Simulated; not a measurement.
# Energy along a hop: V_F in CsAsF₆

An F vacancy in CsAsF₆ (R3̄), in a supercell of 64 atoms with charge +1. A path for an F atom between two relaxed sites was found by the nudged elastic band method with three images, the highest of which climbs to the saddle (PBEsol). Points are images; the line only guides the eye.

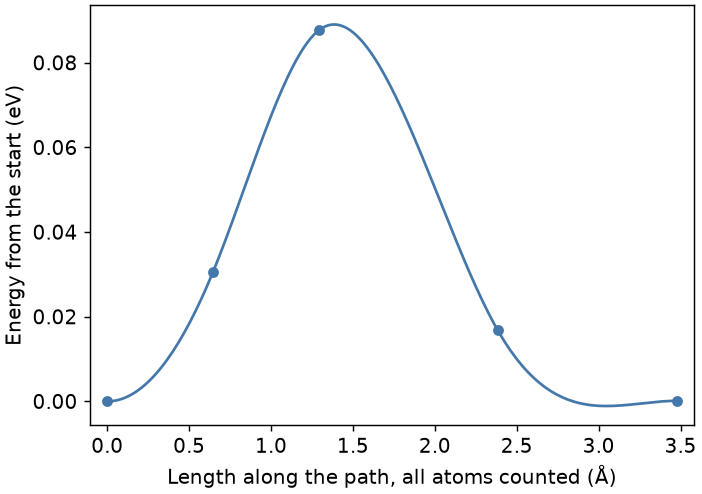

The barrier is 0.09 eV, the same both ways to within 0.01 eV. At the highest image the moving F atom is 1.71 Å from its nearest neighbour, an As atom, against 1.72 Å at the start. With an assumed attempt frequency of 10¹³ per second, that means about 1.3 × 10¹² hops per second at 500 K. Charged cells stand in a uniform background. Whether CsAsF₆ takes this structure at room conditions isn't tested here.

Unless a measurement is named, the values are calculated.

Measured cost: 10 s on 1 × NVIDIA GB200 (shared by up to 2 runs) with 32 threads of Arm Neoverse V2, shared host (nudged elastic band, PBEsol, Cs8As8F47, 63 atoms, charge +1, k-mesh 1×1×1, cutoff 420 eV).
